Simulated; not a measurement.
# Simulated XPS, UPS and emission spectra of RbNO3, part 2 of 3

Wanted: projected DOS of RbNO3, weighted into photoemission and X-ray emission spectra, at several levels of theory.

DFT, PBEsol, plane-wave PAW, default files, scalar-relativistic (the session's first sound run).

So far. Step 2 (Self-consistent run, DOS and bands): At this level the gap is 3.03 eV on the path.

### 3. With spin–orbit coupling

This step: DFT, PBEsol, plane-wave PAW, default files, with spin-orbit coupling.

Spin–orbit coupling splits and shifts levels of heavy atoms, so the bands are solved again with spinors.

Contents of input.yaml:

```yaml
crystal:
  lattice:
    - [2.8197236477, 1.627968207, 3.4602663446]
    - [-2.8197236477, 1.627968207, 3.4602663446]
    - [0.0, -3.255936414, 3.4602663446]
  atoms:
    - { symbol: Rb, position: [0.505086, 0.505086, 0.505086] }
    - { symbol: O, position: [0.0951, 0.0951, 0.705558] }
    - { symbol: O, position: [0.705558, 0.0951, 0.0951] }
    - { symbol: O, position: [0.0951, 0.705558, 0.0951] }
    - { symbol: "N", position: [0.966257, 0.966257, 0.966257] }
kpoints:
  mp_grid: { grid: [6, 6, 6] }
  band_path:
    path:
      - [[0.0, 0.0, 0.0], [0.5, 0.5, 0.5], [0.685769, 0.314231, 0.5]]
      - [[0.5, -0.314231, 0.314231], [0.5, 0.0, 0.0], [0.0, 0.0, 0.0], [0.407116, -0.407116, 0.0]]
      - [[0.592884, 0.0, 0.407116], [0.5, 0.0, 0.5], [0.0, 0.0, 0.0]]
    npoints: 12
scf:
  occupations: { method: fermi_dirac, width: 0.02 }
  n_extra_bands: 28
hamiltonian:
  xc: pbesol
  pseudopotentials: { kind: paw_fr }
output:
  forces: true
  stress: true
  dos:
    projected: true
    de: 0.05
    e_range: [-30, 12]
    nscf_kmesh: { grid: [10, 10, 10] }
    method: { smearing: { sigma: 0.08, scheme: gaussian } }
  fatbands: true
magnetization:
  noncollinear: true
  spin_orbit: true
```

Run with:

```
$ dft run input.yaml --threads 2 --pin off --max-ram 4096MiB --backend cpu --events-out ev --progress --plain --runs-dir out
```

Numbers of over 12 decimals in the logs are rounded to 6 here.

The program printed:

```text
[...]
non-collinear run that drives no moment, with spin-orbit: no starting moment large enough to seed its density (crystal.atoms[].spin), no starting occupations that ask for one, no magnetisation constraint and no magnetic field, so the semilocal B_xc is pinned to zero
Crystal: 5 atoms, lattice volume = 95.304 Å³
Basis set: ecut = 420 eV, 1883 PW (Γ), exchange–correlation on 64×64×64 points (8 copies of the dense FFT grid, shifted against one another)
Bands: 60, of which v1, the nominal top of the filled ones, is band 32 counted from 1 (31 counted from 0)
Symmetry: 6 space group operations + 6 with time reversal
[...]
k-points: 32 of 216 (time reversal used)
Projection manifold: j_resolved (fully-relativistic pseudo-atomic orbitals)
[...]
SCF iter   1: F=—  HF=-5280.236937 eV  |F-HF|=—  |Δ(HF+E_count)|=         —  Δρ=9.29e-2  dr2=1.16e1  dr2_m=0.00e0 (ungated)  ethr=3.10e-3  |M|=0.00e0 ∫|m|=0.00e0 μB  |m|>n=0.0e0 m-floor=0.0e0 τ_xc=0.0e0  β_m=0.30  ⟨swp⟩=7.1  Hψ=10428  notcnv=0  defer=380
[...]
spin=Noncollinear: Resta preconditioning applied to the charge; magnetization (m_x, m_y, m_z) channels mix plain (no charge-response kernel on spin).
SCF iter   2: F=—  HF=-5277.433730 eV  |F-HF|=—  |Δ(HF+E_count)|=    2.80e0  Δρ=5.06e-2  dr2=2.93e0  dr2_m=0.00e0 (ungated)  ethr=3.10e-3  |M|=0.00e0 ∫|m|=0.00e0 μB  |m|>n=0.0e0 m-floor=0.0e0 τ_xc=0.0e0  β_m=0.42  ⟨swp⟩=3.0  Hψ=3355  notcnv=0  defer=756
[...]
SCF iter   9: F=-5276.312813 eV  HF=-5276.312813 eV  |F-HF|=4.67e-9  |Δ(HF+E_count)|=   3.03e-7  Δρ=2.78e-6  dr2=4.59e-9  dr2_m=0.00e0 (ungated)  ethr=3.13e-10  |M|=0.00e0 ∫|m|=0.00e0 μB  |m|>n=0.0e0 m-floor=0.0e0 τ_xc=0.0e0  ⟨swp⟩=14.0  Hψ=13658  notcnv=0
SCF 1 converged in 9 iterations: F = -5276.312813 eV  dr2 = 4.59e-9
[...]
NSCF: frozen V_eff on 87 k-points
[...]
SCF converged after 9 iterations
Magnetization: |M| = 0.0000 μB,  M = (+0.0000, +0.0000, +0.0000) μB
Absolute magnetization: 0.0000 μB (∫|m|)
  site 0: m = (+0.0000, +0.0000, +0.0000) μB, |m| = 0.0000 μB  (R = 1.21 Å)
  site 1: m = (+0.0000, +0.0000, +0.0000) μB, |m| = 0.0000 μB  (R = 0.52 Å)
  site 2: m = (+0.0000, +0.0000, +0.0000) μB, |m| = 0.0000 μB  (R = 0.52 Å)
  site 3: m = (+0.0000, +0.0000, +0.0000) μB, |m| = 0.0000 μB  (R = 0.52 Å)
  site 4: m = (+0.0000, +0.0000, +0.0000) μB, |m| = 0.0000 μB  (R = 0.52 Å)
Free energy (F): -5276.312813 eV
[...]
Internal energy: -5276.312813 eV  (E = F + TS)
E sigma→0 (E₀):  -5276.312813 eV
Fermi energy:    2.953848 eV
[...]
--- Forces (eV/Å), atoms counted from 1 ---
  atom   1  Rb     0.00000000     0.00000000     0.10879213
  atom   2  O      0.00000000    -0.68960528    -0.02206758
  atom   3  O      0.59721569     0.34480264    -0.02206758
  atom   4  O     -0.59721569     0.34480264    -0.02206758
  atom   5  N     -0.00000000     0.00000000    -0.04260373
  max |Σ_I F_I| component: 1.43e-5 eV/Å
--- Stress (GPa, compression-positive) ---
       -2.819379       0.000000      -0.000000
        0.000000      -2.819379       0.000000
       -0.000000       0.000000      -0.641814
  P = ⅓ Tr σ = -2.0935 GPa (-20.935 kbar)
--- Band table (eV; the first three rows and the last of 32) ---
  k-point 0: bands = [... 28 lower, -0.4351, -0.4351, 1.3754, 1.3754, 4.9201, 4.9201, 6.1139, 6.1139, ... 24 higher]
  k-point 1: bands = [... 28 lower, -0.3773, -0.3732, 1.3179, 1.3186, 4.8919, 4.8925, 6.4781, 6.4791, ... 24 higher]
  k-point 2: bands = [... 28 lower, -0.3000, -0.2984, 1.2045, 1.2051, 4.8641, 4.8650, 7.3341, 7.3371, ... 24 higher]
  k-point 31: bands = [... 28 lower, -0.1651, -0.1651, 1.4279, 1.4279, 4.4584, 4.4584, 8.3547, 8.3547, ... 24 higher]
```

It took 3 min on 2 threads of Arm Neoverse V1, shared host; peak memory 0.84 GiB; 5.9 min of CPU time.

Numbers from this step:

* free energy: -5276.3128 eV

Electronic bands along the path, in eV, zero at the valence-band maximum; v1 is the highest filled band, c1 the lowest empty one:

| point | v4 | v3 | v2 | v1 | c1 | c2 | c3 | c4 |
| --- | --- | --- | --- | --- | --- | --- | --- | --- |
| Γ | -1.86 | -1.86 | -0.05 | -0.05 | 3.49 | 3.49 | 4.69 | 4.69 |
| T | -1.59 | -1.59 | 0.00 | 0.00 | 3.03 | 3.03 | 6.93 | 6.93 |
| H2 | -1.62 | -1.62 | -0.14 | -0.14 | 3.29 | 3.30 | 7.09 | 7.10 |
| jump to H0 | -1.62 | -1.62 | -0.14 | -0.14 | 3.29 | 3.30 | 7.09 | 7.10 |
| L | -1.68 | -1.68 | -0.28 | -0.28 | 3.43 | 3.43 | 6.59 | 6.59 |
| Γ | -1.86 | -1.86 | -0.05 | -0.05 | 3.49 | 3.49 | 4.69 | 4.69 |
| S0 | -1.63 | -1.63 | -0.23 | -0.22 | 3.44 | 3.44 | 6.83 | 6.84 |
| jump to S2 | -1.63 | -1.63 | -0.23 | -0.22 | 3.44 | 3.44 | 6.83 | 6.84 |
| F | -1.62 | -1.62 | -0.19 | -0.19 | 3.43 | 3.43 | 6.85 | 6.85 |
| Γ | -1.86 | -1.86 | -0.05 | -0.05 | 3.49 | 3.49 | 4.69 | 4.69 |

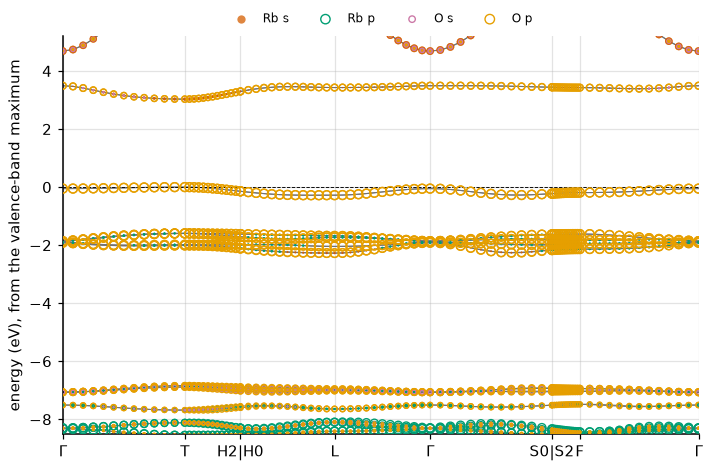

Electronic bands along the path; dots are coloured as in the legend, and their area grows with the weight.

The DOS has structure finer than the step of the table below, so its rows give means over 2.5 eV, whole bins alone (the curve runs from -27.1 to 13.3 eV). Peaks (eV: height): total -19.90: 24.3, -7.00: 18.9, -2.00: 13.9, -1.70: 16.3; O 2p -7.00: 9.70, -2.00: 13.6, -1.70: 16.0, -0.20: 8.36; Rb 4p -9.70: 2.21, -9.10: 6.34, -8.40: 8.27, -7.00: 1.30; O 2s -25.40: 4.74, -19.90: 14.6, -9.60: 1.89, -7.00: 4.78; N 2p -19.90: 8.28, -7.60: 5.32, -7.00: 2.74, 3.40: 2.90.

* holds the states left over by the projection beside any projected weight of its own. The DOS by E, zero at the valence-band maximum; means over each step; 7 of 9 lines; values in states/eV/cell:

| E (eV) | total | O 2p | Rb 4p | O 2s | N 2p | Rb 5p* | N 2s |
| --- | --- | --- | --- | --- | --- | --- | --- |
| -25.0 | 1.60 | 0.136 | 1.7e-4 | 0.317 | 7.9e-4 | 0 | 0.329 |
| -22.5 | 0 | 0 | 0 | 0 | 0 | 0 | 0 |
| -20.0 | 1.60 | 0.0788 | 6.5e-4 | 0.958 | 0.545 | 0 | 5.2e-6 |
| -17.5 | 0 | 0 | 0 | 0 | 0 | 0 | 0 |
| -15.0 | 0 | 0 | 0 | 0 | 0 | 0 | 0 |
| -12.5 | 0 | 0 | 0 | 0 | 0 | 0 | 0 |
| -10.0 | 1.60 | 0.277 | 0.866 | 0.340 | 0.00896 | 0.00812 | 0.0765 |
| -7.5 | 4.00 | 1.24 | 1.50 | 0.488 | 0.709 | 0.0345 | 0.0126 |
| -5.0 | 0 | 0 | 0 | 0 | 0 | 0 | 0 |
| -2.5 | 3.20 | 3.11 | 0 | 0.00154 | 0.00144 | 0.0587 | 2.2e-5 |
| 0.0 | 0.800 | 0.794 | 0 | 1.4e-4 | 8.8e-5 | 0.00557 | 2.9e-5 |
| 2.5 | 0.800 | 0.453 | 0 | 0.00115 | 0.293 | 0.0309 | 7.5e-5 |
| 5.0 | 0.222 | 0.0132 | 0 | 0.0261 | 0.00202 | 0.0173 | 0.00457 |
| 7.5 | 2.03 | 0.168 | 0 | 0.0581 | 0.0589 | 1.27 | 0.130 |
| 10.0 | 3.90 | 0.289 | 0 | 0.0404 | 0.0812 | 3.14 | 0.195 |

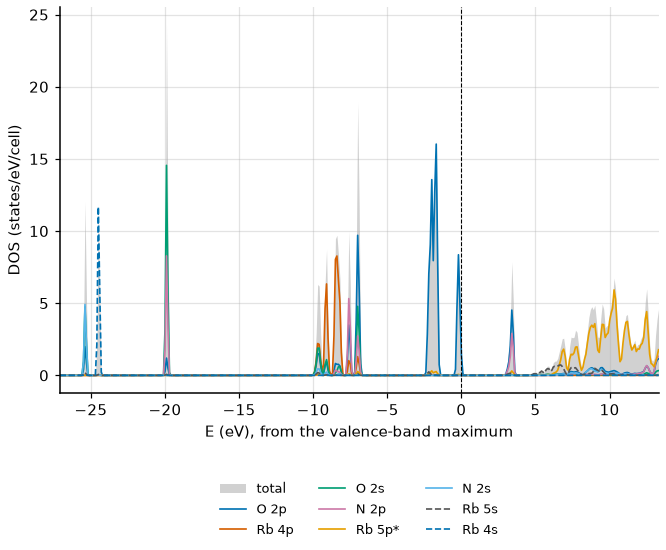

DOS against E.

This run's widths, added to any smearing of the DOS itself: Gaussian 0.2 eV, Lorentzian 0.05 eV plus 0.03 an eV of depth. Table of intensity by binding energy, zero at the valence-band maximum; values in % of the maximum within 13 eV:

| binding energy (eV) | 150 eV | 1486.7 eV | 2984.3 eV | 5950 eV |
| --- | --- | --- | --- | --- |
| 0.0 | 21.2 | 2.28 | 0.972 | 0.499 |
| 2.5 | 7.56 | 1.05 | 0.587 | 0.442 |
| 5.0 | 0.800 | 0.802 | 0.736 | 0.717 |
| 7.5 | 27.0 | 18.6 | 16.9 | 16.2 |
| 10.0 | 9.52 | 15.7 | 14.6 | 14.1 |
| 12.5 | 0.409 | 0.692 | 0.664 | 0.677 |
| 15.0 | 0.335 | 0.437 | 0.414 | 0.443 |
| 17.5 | 0.888 | 0.881 | 0.768 | 0.790 |
| 20.0 | 34.9 | 28.7 | 22.0 | 19.1 |
| 22.5 | 1.35 | 2.40 | 2.79 | 3.88 |
| 25.0 | 13.6 | 23.5 | 27.2 | 37.9 |

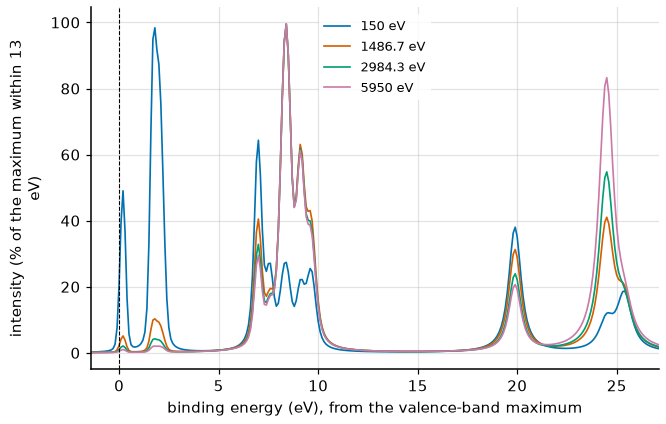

Intensity, plotted against binding energy.

Spectra as before, but with a recipe of its own (widths, and in some runs the light), which changes peak heights and what is resolved: Gaussian 0.2 eV, Lorentzian 0.05 eV plus 0.03 times the binding energy, linear light, analyser at 54.7°, Fermi edge at 77 K; some photon energies differ too.

The two runs compared:

| quantity | this run | base run | difference |
| --- | --- | --- | --- |
| gap on the path (eV) | 3.0305 | 3.0304 | 1.0e-4 |
| least direct gap on the path (eV) | 3.0305 | 3.0304 | 1.0e-4 |
| gap on the k-mesh (eV) | 3.0305 | 3.0304 | 5.9e-5 |

### 4. With LDA

This step: DFT, LDA, plane-wave PAW, default files, scalar-relativistic.

The run is repeated with LDA on the same cell, to see how much the levels hang on the functional.

input.yaml, as its differences from that of step 3:

```diff
@@ -21,6 +21,6 @@
   occupations: { method: fermi_dirac, width: 0.02 }
-  n_extra_bands: 28
+  n_extra_bands: 14
 hamiltonian:
-  xc: pbesol
-  pseudopotentials: { kind: paw_fr }
+  xc: lda
+  pseudopotentials: { kind: paw }
 output:
@@ -33,6 +33,2 @@
     nscf_kmesh: { grid: [10, 10, 10] }
-    method: { smearing: { sigma: 0.08, scheme: gaussian } }
   fatbands: true
-magnetization:
-  noncollinear: true
-  spin_orbit: true
```

The program printed:

```text
[...]
Crystal: 5 atoms, lattice volume = 95.304 Å³
Basis set: ecut = 420 eV, 1883 PW (Γ)
Bands: 30, of which v1, the nominal top of the filled ones, is band 16 counted from 1 (15 counted from 0)
Symmetry: 6 space group operations
[...]
k-points: 32 of 216 (time reversal used)
[...]
SCF iter   1: F=—  HF=-5207.852565 eV  |F-HF|=—  |Δ(HF+E_count)|=         —  Δρ=8.11e-3  dr2=5.27e-2  ethr=1.77e-3  ⟨swp⟩=6.2  Hψ=4930  notcnv=0  defer=20
[...]
SCF iter   7: F=-5207.836911 eV  HF=-5207.836911 eV  |F-HF|=9.88e-9  |Δ(HF+E_count)|=   1.37e-7  Δρ=2.88e-6  dr2=8.04e-9  ethr=3.13e-10  ⟨swp⟩=9.5  Hψ=5012  notcnv=0
SCF 1 converged in 7 iterations: F = -5207.836911 eV  dr2 = 8.04e-9
[...]
SCF converged after 7 iterations
Free energy (F): -5207.836911 eV
[...]
Internal energy: -5207.836911 eV  (E = F + TS)
E sigma→0 (E₀):  -5207.836911 eV
Fermi energy:    2.607761 eV
[...]
--- Forces (eV/Å), atoms counted from 1 ---
  atom   1  Rb    -0.00000000     0.00000000     0.05449991
  atom   2  O      0.00000000    -1.23030910     0.00033442
  atom   3  O      1.06547893     0.61515455     0.00033442
  atom   4  O     -1.06547893     0.61515455     0.00033442
  atom   5  N     -0.00000000     0.00000000    -0.05552150
  max |Σ_I F_I| component: 1.83e-5 eV/Å
--- Stress (GPa, compression-positive) ---
       -6.272025       0.000000      -0.000000
        0.000000      -6.272025       0.000000
       -0.000000       0.000000      -2.131727
  P = ⅓ Tr σ = -4.8919 GPa (-48.919 kbar)
--- Band table (eV; the first three rows and the last of 32) ---
  k-point 0: bands = [... 12 lower, -0.7893, -0.7531, -0.7531, 1.0841, 4.5553, 5.5288, 8.9925, 8.9925, ... 10 higher]
  k-point 1: bands = [... 12 lower, -0.8561, -0.7070, -0.6889, 1.0249, 4.5231, 5.8994, 8.8291, 9.1736, ... 10 higher]
  k-point 2: bands = [... 12 lower, -0.9164, -0.6348, -0.6128, 0.9072, 4.4968, 6.7525, 8.4741, 9.5786, ... 10 higher]
  k-point 31: bands = [... 12 lower, -0.8869, -0.4746, -0.4746, 1.1384, 4.0565, 7.8331, 9.0022, 9.9591, ... 10 higher]
```

The job ended after 28 s (2 threads; peak memory 0.41 GiB).

Numbers from this step:

| Item | Value |
| --- | --- |
| free energy | -5207.8369 eV |
| Fermi energy | 2.608 eV |
| pressure | -4.892 GPa |
| gap on the k-mesh | 2.918 eV |
| share of occupied states in no projected shell | 0.0067 of the occupied states in the window |
| gap on the path | 2.918 eV |
| least direct gap on the path | 2.918 eV |

Electronic bands along the path, in eV, zero at the valence-band maximum; v1 is the highest filled band, c1 the lowest empty one:

| point | v4 | v3 | v2 | v1 | c1 | c2 |
| --- | --- | --- | --- | --- | --- | --- |
| Γ | -1.93 | -1.89 | -1.89 | -0.05 | 3.42 | 4.39 |
| T | -2.02 | -1.61 | -1.61 | 0.00 | 2.92 | 6.70 |
| H2 | -2.01 | -1.74 | -1.64 | -0.15 | 3.21 | 6.81 |
| jump to H0 | -2.01 | -1.74 | -1.64 | -0.15 | 3.21 | 6.81 |
| L | -2.08 | -1.75 | -1.70 | -0.29 | 3.35 | 6.28 |
| Γ | -1.93 | -1.89 | -1.89 | -0.05 | 3.42 | 4.39 |
| S0 | -2.01 | -1.82 | -1.65 | -0.23 | 3.36 | 6.54 |
| jump to S2 | -2.01 | -1.82 | -1.65 | -0.23 | 3.36 | 6.54 |
| F | -1.97 | -1.85 | -1.64 | -0.20 | 3.35 | 6.55 |
| Γ | -1.93 | -1.89 | -1.89 | -0.05 | 3.42 | 4.39 |

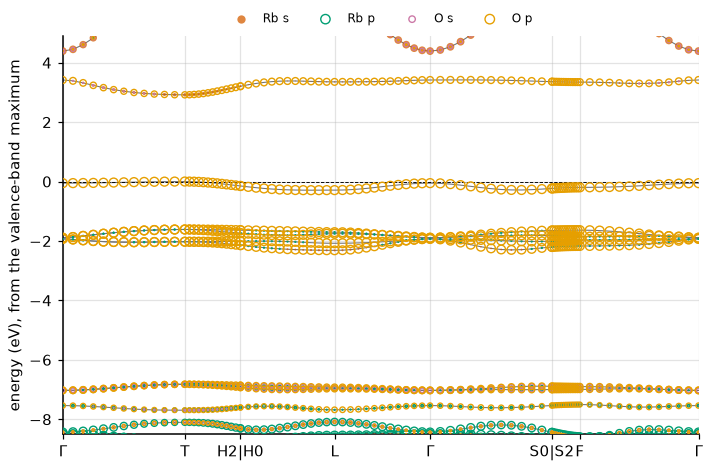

Electronic bands along the path; dots are coloured as in the legend, and their area grows with the weight.

The DOS has structure finer than the step of the table below, so its rows give means over 2.5 eV, whole bins alone (the curve runs from -26.7 to 13.1 eV). Peaks (eV: height): total -25.20: 20, -19.70: 31.3, -8.60: 22.5, -6.90: 21.3; O 2p -6.90: 11.0, -2.00: 18.6, -1.80: 17.8, -0.20: 10.0; Rb 4p -8.60: 20.3, -8.30: 5.59; O 2s -25.20: 7.82, -19.70: 18.4, -9.50: 2.46, -6.90: 5.74; N 2p -19.70: 10.9, -7.60: 8.44, -6.90: 3.01, 3.40: 3.25.

* holds the states left over by the projection beside any projected weight of its own. The DOS by E, zero at the valence-band maximum; means over each step; 7 of 9 lines; values in states/eV/cell:

| E (eV) | total | O 2p | Rb 4p | O 2s | N 2p | Rb 5p* | N 2s |
| --- | --- | --- | --- | --- | --- | --- | --- |
| -25.0 | 1.60 | 0.139 | 1.8e-4 | 0.315 | 8.0e-4 | 0 | 0.329 |
| -22.5 | 0 | 0 | 0 | 0 | 0 | 0 | 0 |
| -20.0 | 1.60 | 0.0839 | 6.6e-4 | 0.941 | 0.556 | 0 | 0 |
| -17.5 | 0 | 0 | 0 | 0 | 0 | 0 | 0 |
| -15.0 | 0 | 0 | 0 | 0 | 0 | 0 | 0 |
| -12.5 | 0 | 0 | 0 | 0 | 0 | 0 | 0 |
| -10.0 | 0.950 | 0.239 | 0.317 | 0.290 | 0.00759 | 0.00733 | 0.0637 |
| -7.5 | 4.65 | 1.28 | 2.05 | 0.551 | 0.702 | 0.0362 | 0.0217 |
| -5.0 | 0 | 0 | 0 | 0 | 0 | 0 | 0 |
| -2.5 | 3.20 | 3.11 | 0 | 0.00175 | 0.00170 | 0.0615 | 2.4e-5 |
| 0.0 | 0.800 | 0.794 | 0 | 1.5e-4 | 9.4e-5 | 0.00593 | 3.0e-5 |
| 2.5 | 0.800 | 0.451 | 0 | 0.00143 | 0.290 | 0.0331 | 8.3e-5 |
| 5.0 | 0.353 | 0.0217 | 0 | 0.0327 | 0.00389 | 0.0593 | 0.00719 |
| 7.5 | 2.26 | 0.179 | 0 | 0.0568 | 0.0650 | 1.52 | 0.139 |
| 10.0 | 3.74 | 0.277 | 0 | 0.0407 | 0.0785 | 3.03 | 0.188 |

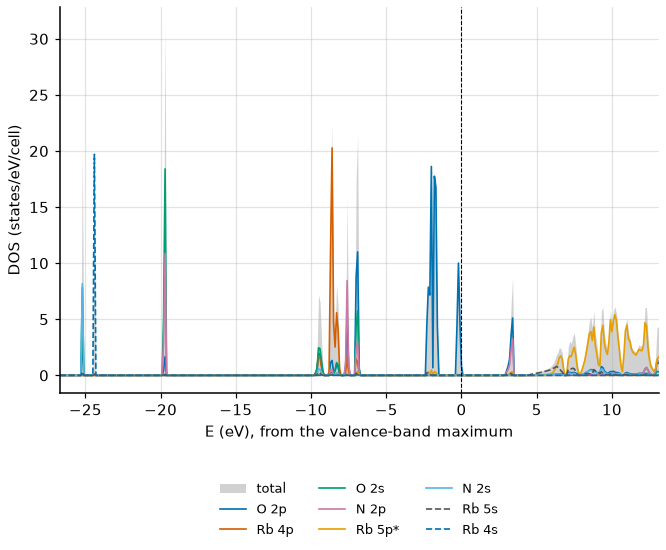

DOS, plotted against E.

(Continued in part 3 of 3.)

[Logs are printed without paths, hosts, clocks, repeated set-up lines and the standing remarks that a program may print on its own settings, such as how far it seeks lower states.]

[Hosts, paths, dates, database ids (printed as entryN), source tags and the programs' standing remarks are cut or masked in the printed files.]

[Maps of the electrostatic potential energy from the program leave out the sawtooth potential of an applied field or a dipole correction, so their vacuum need not be flat; work functions include it.]

[Peak lists hold at most the 14 tallest peaks of each spectrum; further lines can be left out.]
